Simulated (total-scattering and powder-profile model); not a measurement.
# How small crystallites broaden the lines of Sc₃CoC₄

Sc₃CoC₄, orthorhombic, space group Immm (No. 71), a = 3.393 Å, b = 4.369 Å and c = 11.985 Å. The lines were simulated for Mo Kα₁ and Kα₂ radiation with everything equal but the crystallites: large ones, ones of 50 nm and 5 nm, and ones with a microstrain of 0.4 %. The left panel shows the shape that the simulation gives one line, without its neighbours; the right one shows the widths of all lines. All widths are those of the Kα₁ line alone; the Kα₂ line beside it widens the peak that is measured.

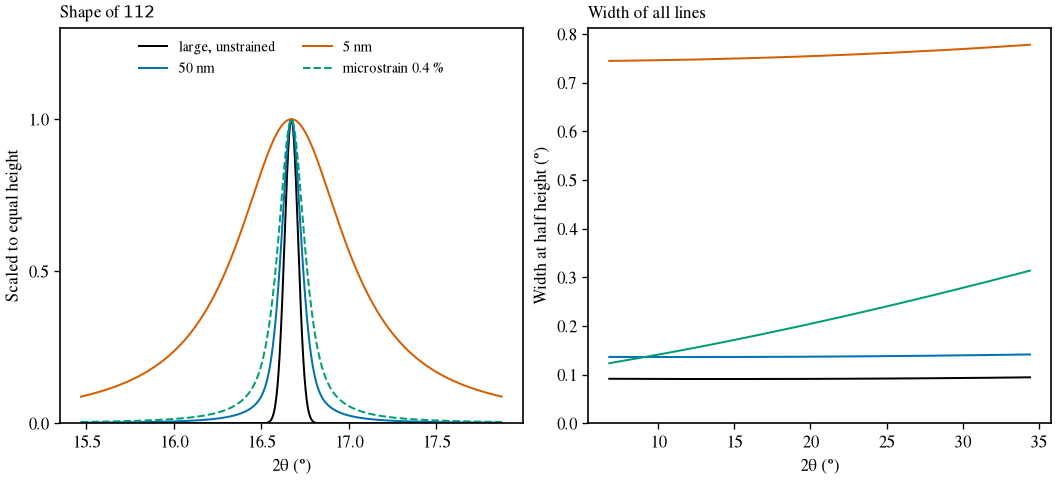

(112) at 16.7° is 0.091° wide for large, unstrained crystallites, which is the instrument's share, and 0.751° for crystallites of 5 nm. Scherrer's formula D = 0.9λ/(β cos θ), with the difference of 0.660° as β, gives 5.6 nm against the 5 nm put in; the two widths don't simply add, since the instrument's part is Gaussian and that of the size Lorentzian. Microstrain, a spread of the lattice constants, broadens lines by 4ε tan θ and so acts most at high angles (0.124° to 0.314° wide over this range at 0.4 %), while the size broadens them by 1/cos θ, nearly evenly at low angles. That difference tells the two apart.
